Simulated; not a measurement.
# Neighbours in BPO₄, shell by shell

BPO₄ (space group I4̄, No. 82), a = 4.323 Å and c = 6.654 Å. Cell and atoms were relaxed with PBEsol with D3(BJ) dispersion.

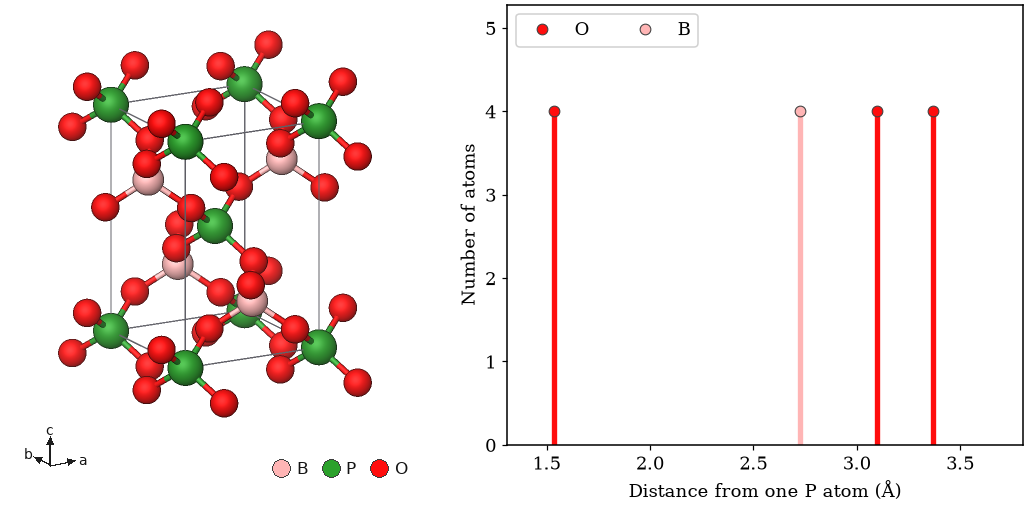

Counting outward from one P, the atoms come in shells: 4 O at 1.54 Å, 4 B at 2.73 Å, 4 O at 3.10 Å and 4 O at 3.37 Å. These are the distances at which a pair distribution function of the crystal peaks.

| distance (Å) | element | atoms |
| --- | --- | --- |
| 1.538 | O | 4 |
| 2.727 | B | 4 |
| 3.098 | O | 4 |
| 3.368 | O | 4 |

Cost of the run (cell relaxation, PBEsol+D3(BJ), BPO4, 6 atoms, k-mesh 6×6×6, cutoff 420 eV): 16 s of wall time on 4 threads of Arm Neoverse V1, shared host.
